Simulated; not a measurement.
Wannier-function calculation, with input and output: BeTe

System: BeTe (F-43m, 2 atoms in the cell).
Method: maximally localised Wannier functions of PBE bands, plane waves, PAW, no spin polarisation.

The structure derives from an entry of the Crystallography Open Database. The geometry comes from this level: r2SCAN. It belongs to a series of runs on one base structure; here: all s p, disentangled. Figures and captions count atoms from 1; the log counts them from 0 in places.

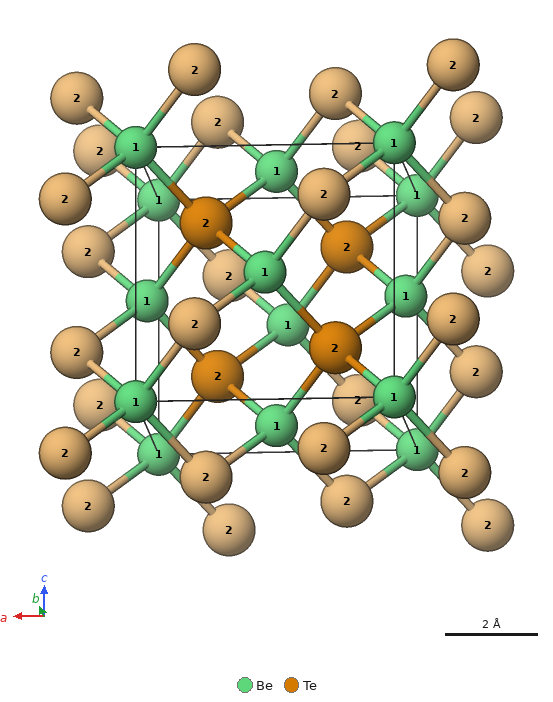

*The structure (ball-and-stick view of the cell 4 times as large as that of the calculation, set on its symmetry axes, seen at an oblique angle; neighbours outside the cell are drawn fainter; atoms are numbered from 1 in the order of the input). An atom can appear more than once, as a periodic image.*

The input:
```yaml
crystal:
  lattice:
    - [0.0, 2.828622876, 2.828622876]
    - [2.828622876, 0.0, 2.828622876]
    - [2.828622876, 2.828622876, 0.0]
  atoms:
    - { symbol: Be, position: [0.0, 0.0, 0.0] }
    - { symbol: Te, position: [0.25, 0.25, 0.25] }
kpoints:
  mp_grid: { grid: [6, 6, 6] }
  band_path:
    path:
      - [[0.0, 0.0, 0.0], [-0.5, -0.5, -1.576191215364e-33], [-0.375, -0.375, 0.25]]
      - [[-0.375, 6.616415009536e-17, 0.375], [0.0, 0.0, 0.0], [3.88941773705e-18, 3.88941773705e-18, 0.5], [-0.5, -0.25, 0.25], [-0.5, -0.5, -1.576191215364e-33]]
    npoints: 10
hamiltonian:
  xc: pbe
scf:
  occupations: { method: fixed }
  n_extra_bands: 8
output:
  forces: false
  stress: false
  eigenvalues: true
  wannier:
    kmesh: [6, 6, 6]
    projections:
      - { species: Te, l: s, shell: 5 }
      - { species: Te, l: p, shell: 5 }
      - { species: Be, l: s, shell: 2 }
      - { species: Be, l: p, shell: 2 }
    minimise: true
    write_hr: true
    conv_tol: 1.0e-08
    max_iter: 3000
    disentanglement: { window: [-18.77, 25.25], frozen_window: [-0.77, 10.75] }
  write_density: true
  write_potential: true
  elf: true
  volumetric_format: npy
```

File wannier.win:
```
! dft wannier90 interface
! projections by site (counted from 0) and shell: 1 5S, 1 5P, 0 2S, 0 2P
! states of the run's bands (counted from 1): 1-22
num_bands = 22
num_wann  = 8
num_iter  = 2000
conv_tol = 1e-8
conv_window = 5
dis_win_min = -18.77
dis_win_max = 25.25
dis_froz_min = -0.77
dis_froz_max = 10.75
dis_num_iter = 10000
guiding_centres = true
write_hr = true

begin unit_cell_cart
Ang
                      0.0              2.828622876              2.828622876
              2.828622876                      0.0              2.828622876
              2.828622876              2.828622876                      0.0
end unit_cell_cart

begin atoms_frac
Be                       0.0                      0.0                      0.0
Te                      0.25                     0.25                     0.25
end atoms_frac

mp_grid = 6 6 6
```

Launched with:
```bash
dft run input.yaml --threads 4 --pin off --max-ram 3686MiB --backend cpu --events-out ev --progress --plain --runs-dir out
```

The program's output:
```
Be: the file doesn't list 2p, so it is added from the neutral free atom; the dataset's partial waves leave at most 6.5e-4 of an orbital's norm unspanned inside its sphere
scf.n_extra_bands = 8 over 9 filled bands (N_el = 18.0): the run solves 17 bands
Engine: dft, aarch64-unknown-linux-gnu
Pseudopotentials: kind: paw
Pseudopotential: Be, paw, valence charge 2, recommended cutoff 420 eV (normal), Be.paw
Pseudopotential: Te, paw, valence charge 16, recommended cutoff 420 eV (normal), Te.paw
Functional definition: PBE
  parameter kappa = 0.804
  parameter beta = 0.06672455060314922
  exchange = pbe_x(kappa = kappa, mu = beta*pi^2/3)
  correlation = pbe_c(beta = beta)
Crystal: 2 atoms, lattice volume = 45.264 Å³
Basis set: ecut = 420 eV, 893 PW (Γ)
Bands: 17, of which v1, the nominal top of the filled ones, is band 9 counted from 1 (8 counted from 0)
Symmetry: 24 space group operations
Space group: F-43m (ITA 216), of the structure as read, at distance tolerance 3.6e-5 Å
k-points: 16 of 216 (time reversal used)
Non-local potential: Be, projectors of the file, l = 0: 2, l = 1: 2, l = 2: 1
Non-local potential: Te, projectors of the file, l = 0: 2, l = 1: 2, l = 2: 2, l = 3: 2
PAW form: soft (Blöchl's): semilocal exchange-correlation on the pseudo side does not see the compensation charge
PAW one-centre angular grid: Be, 110 points (default); XC on 64 Gauss nodes
PAW one-centre angular grid: Te, 590 points (default); XC on 64 Gauss nodes
Initial density: superposition of atomic densities (neutral atoms: chi_scale 0, normalization atom), corrected by the library's trained network
Initial wavefunctions: pseudopotential atomic-orbital guess
Functional: x = pbe(κ = 0.804, μ = 0.2195149727645171), c = pbe(β = 0.06672455060314922)
SCF iter   1: F=—  HF=-7073.439227 eV  |F-HF|=—  |Δ(HF+E_count)|=         —  Δρ=5.50e-4  dr2=1.89e-4  ethr=1.77e-3  ⟨swp⟩=5.3  Hψ=1325  notcnv=0  defer=82
preconditioner: auto → none  [insulator: Δε(μ)=2.022 eV  Ē_g=13.205 eV  n_scr=14 (ndim 8)  ℏωp=15.6 eV  f_vac=0.010  ε∞_Penn≈2.4]
SCF iter   2: F=—  HF=-7073.439089 eV  |F-HF|=—  |Δ(HF+E_count)|=   1.38e-4  Δρ=3.44e-4  dr2=7.52e-5  ethr=1.05e-6  ⟨swp⟩=2.5  Hψ=581  notcnv=0  defer=92
SCF iter   3: F=—  HF=-7073.439074 eV  |F-HF|=—  |Δ(HF+E_count)|=   1.47e-5  Δρ=1.83e-4  dr2=1.14e-5  ethr=4.18e-7  ⟨swp⟩=2.4  Hψ=307  notcnv=0  defer=91
SCF iter   4: F=—  HF=-7073.439097 eV  |F-HF|=—  |Δ(HF+E_count)|=   2.33e-5  Δρ=1.00e-4  dr2=8.56e-6  ethr=6.34e-8  ⟨swp⟩=2.0  Hψ=366  notcnv=0  defer=96
SCF iter   5: F=—  HF=-7073.439095 eV  |F-HF|=—  |Δ(HF+E_count)|=   2.34e-6  Δρ=5.75e-5  dr2=2.81e-6  ethr=4.76e-8  ⟨swp⟩=1.0  Hψ=222  notcnv=0  defer=96
SCF iter   6: F=—  HF=-7073.439094 eV  |F-HF|=—  |Δ(HF+E_count)|=   1.05e-6  Δρ=1.69e-5  dr2=2.48e-7  ethr=1.56e-8  ⟨swp⟩=2.2  Hψ=328  notcnv=0  defer=94
SCF iter   7: F=-7073.439094 eV  HF=-7073.439094 eV  |F-HF|=2.12e-8  |Δ(HF+E_count)|=   8.79e-8  Δρ=5.40e-6  dr2=2.42e-8  ethr=5.56e-10  ⟨swp⟩=7.6  Hψ=1397  notcnv=0
SCF 1 converged in 7 iterations: F = -7073.439094 eV  dr2 = 2.42e-8
  greatest PAW one-centre occupation: 0.998 electrons in one spin orbital (limit 2), on the Te atom at site 1 (counted from 0), in its partial waves of l = 2
NSCF: frozen V_eff on 62 k-points
NSCF: frozen V_eff on 19 k-points
the Wannier pass solved 19 of the 216 points of its mesh, and has the states at the others by symmetry: states obtained by the crystal's operations at points that were solved too leave a residual of 2.64e-13 eV (read by the count's bands and the next), within 6.67e-6 eV
NSCF: frozen V_eff on 19 k-points
the Wannier pass solved 19 of the 216 points of its mesh, and has the states at the others by symmetry: states obtained by the crystal's operations at points that were solved too leave a residual of 2.66e-13 eV (read by the count's bands and the next), within 6.67e-6 eV
SCF converged after 7 iterations
Free energy (F): -7073.439094 eV
Harris-Foulkes:  -7073.439094 eV  (|F-HF|=2.12e-8)
Internal energy: -7073.439094 eV  (E = F + TS)
E sigma→0 (E₀):  -7073.439094 eV
Fermi energy:    7.232903 eV
--- Per-component energies (eV) ---
  E_band       = -270.489520
  E_kinetic    = 199.527268
  E_local      = -1380.762756  (includes V_loc(G=0)·N_el)
  E_nonlocal   = -305.149077
  E_hartree    = 861.370375
  E_xc         = -143.234035
  E_vxc        = -123.962477  (∫ρ·V_xc dr)
  E_paw        = -4722.764560  (= ΣΔE_a)
  E_vpaw       = -382.877143  (= ΣTr[D̂ρ^β])
  E_aug_tail   = -0.000180  (compensation charges beyond the density's cutoff)
  E_ewald      = -1582.426129
  E_smearing   = -0.000000  (= −TS)
  E_closure    = -0.000000  (closes the sum)
  Σ components = -7073.439094   (vs F -7073.439094, Δ=0.00e0)
--- Band table (eV; the first three rows and the last of 16) ---
  k-point 0: bands = ["-28.9673", "-28.9673", "-28.9673", "-28.9552", "-28.9552", "-4.9767", "7.2329", "7.2329", "7.2329", "10.8706", "10.8706", "10.8706", "10.9598", "15.5227", "17.6470", "17.6470", "18.5053"]
  k-point 1: bands = ["-28.9668", "-28.9665", "-28.9665", "-28.9551", "-28.9551", "-4.7235", "5.2704", "6.8642", "6.8642", "10.6849", "11.4041", "11.4041", "12.9435", "16.1475", "16.4178", "16.4178", "18.1692"]
  k-point 2: bands = ["-28.9659", "-28.9652", "-28.9652", "-28.9547", "-28.9547", "-4.0929", "2.8496", "6.3343", "6.3343", "10.3964", "11.8702", "11.8702", "14.9892", "16.5297", "16.9172", "16.9172", "19.7680"]
  k-point 15: bands = ["-28.9668", "-28.9630", "-28.9612", "-28.9563", "-28.9535", "-3.1675", "2.5237", "3.9182", "4.2165", "10.9677", "11.5263", "14.5448", "14.8350", "18.2024", "18.9267", "20.2000", "20.9690"]
Wannier search: line search 1 of at most 3000: gauge-dependent spread (as the search counts it) 29.5844713 Å², largest recent change 1.3e1 Å² and fall left 4.3e0 Å² against conv_tol 1.0e-8 Å², 0 stops escaped
WARN: [file] by an estimate from the overlaps, the levels of the selected subspace lie 0.022 eV from the frozen bands on average, midway between mesh points. Up to 0.02 eV counts as a good interpolation. More projections, another frozen window or a finer output.wannier.kmesh can bring them closer
```

File rho_z.tsv:
```
# z_ang	rho[e/angstrom^3]
# format = dft-planar-average/11
# lattice	0.000000000	2.828622876	2.828622876
# lattice	2.828622876	0.000000000	2.828622876
# lattice	2.828622876	2.828622876	0.000000000
# sites	2
# site	4	0.000000000	0.000000000	0.000000000
# site	52	1.414311438	1.414311438	1.414311438
0.000000	2.484672e-1
0.148158	3.177771e-1
0.296317	4.326566e-1
0.444475	6.007771e-1
0.592634	8.010981e-1
0.740792	9.885263e-1
0.888950	1.110352e0
1.037109	1.127809e0
1.185267	1.032983e0
1.333426	8.526465e-1
1.481584	6.374607e-1
1.629742	4.409353e-1
1.777901	2.985136e-1
1.926059	2.151282e-1
2.074218	1.703207e-1
2.222376	1.414344e-1
2.370534	1.195760e-1
2.518693	1.039928e-1
2.666851	9.398303e-2
2.815010	8.897965e-2
2.963168	8.890084e-2
3.111326	9.356573e-2
3.259485	1.032231e-1
3.407643	1.182711e-1
3.555802	1.392451e-1
3.703960	1.673603e-1
3.852118	2.029715e-1
```

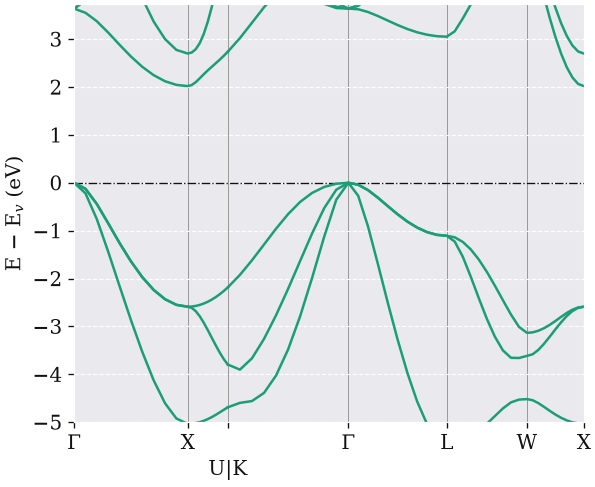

*Band structure along Γ–X–U|K–Γ–L–W–X, with energies from the valence-band top.*

There is a gap of 2.02 eV on this path, indirect, from Γ to X.

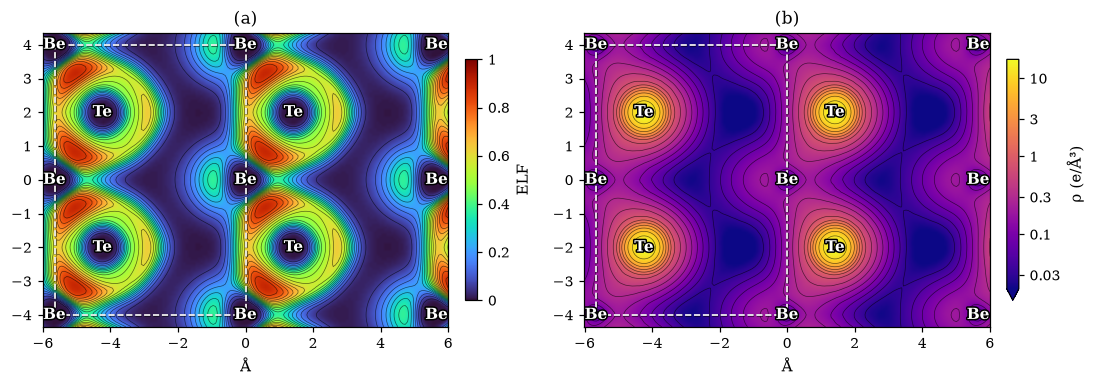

*(a) electron localisation function; (b) valence electron density on the (110) plane of the conventional cell.*

The section cuts through Be and Te sites. Be–Te (2.45 Å): ρ at the midpoint is about 0.5 e/Å³; the ELF peaks at about 0.90 between the atoms, as expected for localised, shared-pair bonding. Away from the nuclei the density in this plane falls to 0.01 e/Å³ at its lowest. The fields are those of the smooth PAW valence density.

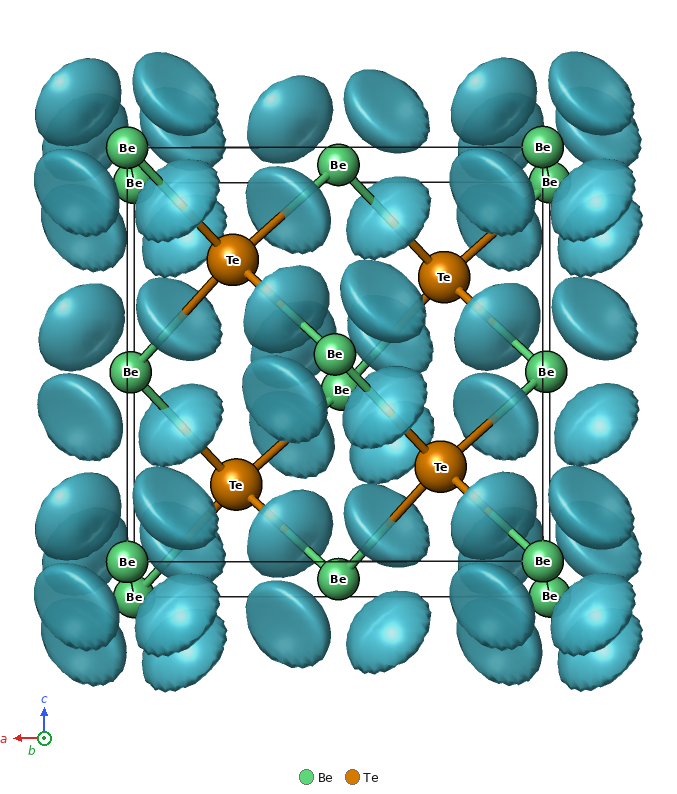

*Isosurface of the electron localisation function at 0.75 (cyan), seen at an oblique angle. Core shells and regions of very low density are left out. Sticks mark near contacts. The outline is the cell set on symmetry axes.*

Along the contacts the grid gives the following. Be–Te (2.45 Å): the ELF peaks at about 0.90 between the atoms, which marks localised, shared-pair bonding.

Summary:

- outcome: converged
- space group (tolerance 0.01 Å): F-43m (216)
- electrons treated: 18
- free energy: −7073.4391 eV
- total spread of the Wannier functions: 20.081 Å²
- Fermi energy: 7.233 eV
- gap on the k-point mesh: 2.02 eV
- hardware: 4 threads of Arm Neoverse V2, 24 GiB of memory available, shared host
- wall time: 2.7 s (CPU time 8.6 s)
- peak memory: 0.38 GiB

Notes:

Spin-orbit coupling is left out, which matters for Te.
